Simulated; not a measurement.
# EuS: magnetic order against temperature

EuS (space group Fm3̄m, No. 225), a = 5.957 Å. Classical Heisenberg spins (512 of them), simulated by Monte Carlo with exchange couplings computed with LDA with a Hubbard term (U − J = 6.0 eV on Eu, a chosen value on which the result depends).

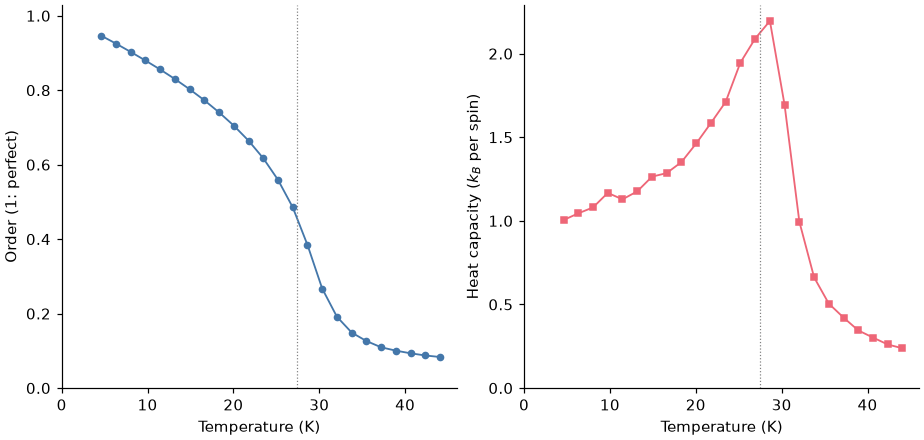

The heat capacity peaks near 27 K, where the ferromagnetic order breaks down; the grid of temperatures makes this uncertain by some 2 K. Mean-field theory with the same couplings puts the transition at 38 K, about 40 % higher, because it leaves out the fluctuations of neighbouring spins. The measured transition lies at 16.5 K. Above the peak a little order remains because the simulated piece of crystal is finite, and the scatter of the points is statistical. Towards low temperature the heat capacity tends to one k_B per spin, not to zero: the spins are classical vectors.

Measured cost: 28 s on 4 threads of Arm Neoverse V1, shared host (SCF, exchange couplings and bands, from a saved state, LDA+U, spin-polarised, EuS, 2 atoms, k-mesh 8×8×8, cutoff 420 eV). The earlier runs whose files it reads are not counted.
